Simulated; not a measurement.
# TlBr: infrared lines

TlBr, cubic, space group Fm3̄m (No. 225), with a = 6.422 Å. Zone-centre modes computed with LDA by linear response on a 4 × 4 × 4 mesh of wavevectors, at the computed lattice constants. Each line is drawn with a width of 4 cm⁻¹, chosen for the plot; the lines are those of transverse modes, and the longitudinal ones of polar modes lie higher.

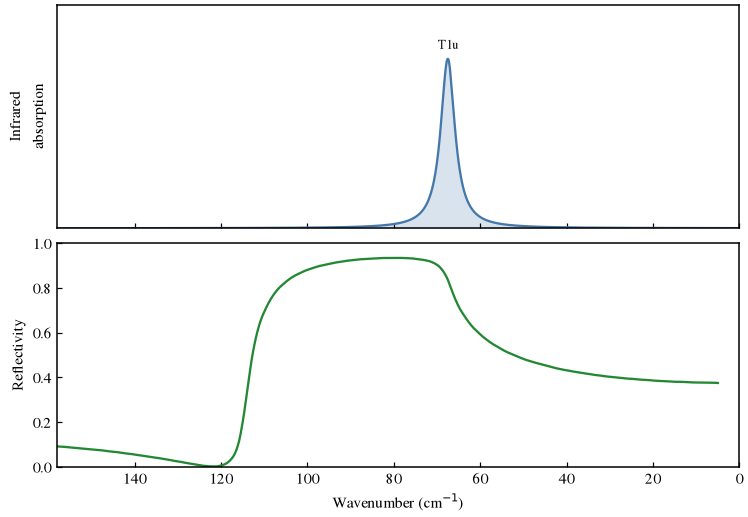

With two atoms in the primitive cell there are 3 optical modes. The two transverse ones lie at 67.5 cm⁻¹; the longitudinal one is lifted by its electric field. The vibrations raise the dielectric constant from 6.01 (electrons alone) to 17.27. By the Lyddane–Sachs–Teller relation the longitudinal partner of the single infrared mode then lies at 114 cm⁻¹. More than 80 % of the light is reflected from about 65 to 105 cm⁻¹: the reststrahlen band. The reflectivity treats each mode as an oscillator whose damping is assumed to be 2 % of its frequency.

This is not the usual form of TlBr, which has the space group Pm3̄m.

The run (DFPT phonons, LDA, TlBr, 2 atoms, k-mesh 8×8×8, cutoff 420 eV, q-mesh 4×4×4) took 3.3 min on 2 threads of Arm Neoverse V1, shared host.
